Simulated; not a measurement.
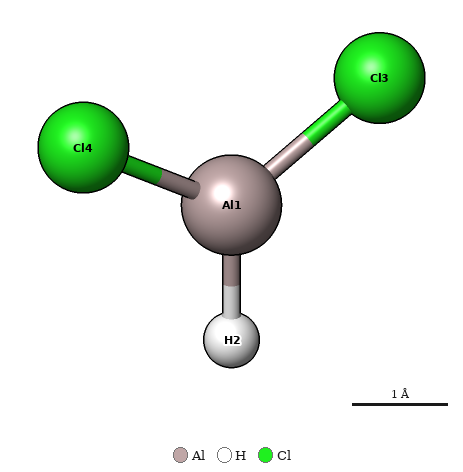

*The structure (ball-and-stick view, seen at a tilt; atoms are numbered from 1 in the order of the input). Sticks mark near contacts.*

Bond lengths as drawn: Al–Cl 2.08 Å and Al–H 1.56 Å.

## Run report: AlHCl$_{2}$, single-point calculation

System: AlHCl$_{2}$.
Method: RKS PBE-D4/def2-TZVPP.

The geometry comes from this level: PBE0-D4/def2-TZVP.

## The input
```yaml
crystal:
  periodic: [false, false, false]
  atoms:
    - {symbol: Al, position_ang: [-0.595715, -1.214134, 0.201792]}
    - {symbol: H, position_ang: [-1.751651, -0.171873, 0.348646]}
    - {symbol: Cl, position_ang: [-0.141087, -2.053215, -1.648831]}
    - {symbol: Cl, position_ang: [0.531123, -1.800884, 1.851492]}
basis:
  gaussian: {orbitals: def2-TZVPP}
hamiltonian: {xc: pbe, dispersion: d4}
```

Run as:
```bash
dft run in.yaml --threads 4 --pin off --events-out ev --progress --plain --max-ram 9574MiB
```

## Log
```
Functional definition: PBE
  name "PBE"
  cite "Perdew, Burke & Ernzerhof, Phys. Rev. Lett. 77, 3865 (1996) doi:10.1103/PhysRevLett.77.3865"
  parent pbe
  parameter kappa = 0.804
  parameter beta = 0.06672455060314922
  exchange = pbe_x(kappa = kappa, mu = beta*pi^2/3)
  correlation = pbe_c(beta = beta)
916 factors; their error is unknown
mean field evaluation 1: about -31647.7936 eV, gradient 2.2e1 eV
mean field evaluation 2: about -31647.7931 eV, gradient 2.6e1 eV
mean field evaluation 4: about -31649.1141 eV, gradient 1.7e0 eV
mean field evaluation 8: about -31649.1045 eV, gradient 1.6e-2 eV
mean field -31649.10449339 eV, -1163.0831375985 hartree, gradient 3.2e-5 eV, S^2 0.000000; 0 other end points of the search recorded, 0 dependent functions left out
reference -31649.10453090 eV, -1163.0831389770 hartree; 24, 24 occupied and 116, 116 virtual orbitals, 916 factors
Total energy: -31649.19440793 eV, -1163.0864418970 hartree
```

## Key numbers

```csv
quantity,value
outcome,converged
total energy,−31649.1944 eV
mean-field energy,−31649.1045 eV
dispersion energy,−0.0899 eV
SCF solution under orbital rotations,stable
hardware,"4 threads of Arm Neoverse V2, 23 GiB of memory available, shared host"
wall time,0.6 s (CPU time 1.9 s)
peak memory,0.54 GiB
```
